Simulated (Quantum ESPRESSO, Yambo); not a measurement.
Two runs on TlCl (Fm-3m).

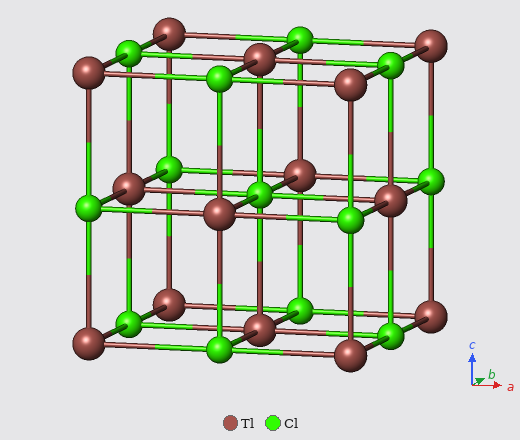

The structure (thallium brown, chlorine green). Some periodic images of atoms are drawn too.

```
Tl Cl
1.0
     0.00000    3.21955    3.21955
     3.21955    0.00000    3.21955
     3.21955    3.21955    0.00000
Tl Cl
1 1
Direct
  0.00000 0.00000 0.00000
  0.50000 0.50000 0.50000
```

The cell and positions are those that the Materials Project relaxed with its own functionals (PBE, PBE+U or r2SCAN), kept fixed. This is not the form that TlCl usually takes at ambient conditions. Spin-orbit coupling is left out unless a run names it.

The first (Yambo, G0W0 on LDA, norm-conserving files, 4×4×4 mesh, 184 bands, screening to 142.9 eV, Godby-Needs plasmon pole) moved the gap on the mesh from 2.18 eV to 3.93 eV.

**Question.** What gap does the second give (Yambo, one-shot COHSEX on LDA, norm-conserving files, 4×4×4 mesh, 184 bands, screening to 142.9 eV, static)?

5.47 eV, that is +1.54 eV from the first. The static limit lacks the factor Z and usually overshoots.

In the one-shot COHSEX run levels were corrected at 2 k points alone, so a gap called «on the mesh» is the least over those, and an edge elsewhere would be missed.

Where an edge is built on 6p states of lead, bismuth or thallium, scalar-relativistic gaps usually stand too wide, by a few tenths to over one eV.

Wall times in the study that this comes from, which may hold more runs than are used here (LDA, TlCl, 2 atoms, cutoff 54 Ry), all on 4 MPI ranks of Arm Neoverse V1, shared host:

| program | run | k-mesh | bands | wall time |
| --- | --- | --- | --- | --- |
| Quantum ESPRESSO's pw.x | SCF | 6×6×6 | – | 4.8 s |
| Quantum ESPRESSO's pw.x | states at fixed density | 4×4×4 | 438 | 55 s |

Each time is that of one step. Some steps read the files of earlier runs, which need not all be listed here.

[Paths, hosts, dates, memory and timing lines, banners, echoed tables and standing remarks are left out of the program output.]

[Logs are printed without paths, hosts, clocks, repeated set-up lines and the standing remarks that a program may print on its own settings, such as how far it seeks lower states.]

[Runs of the session that timed out or met a known fault of the program may be left out.]

[Hosts, paths, dates, database ids (printed as entryN), source tags and the programs' standing remarks are cut or masked in the printed files.]

[This study's Quantum ESPRESSO runs used version 7.5.]
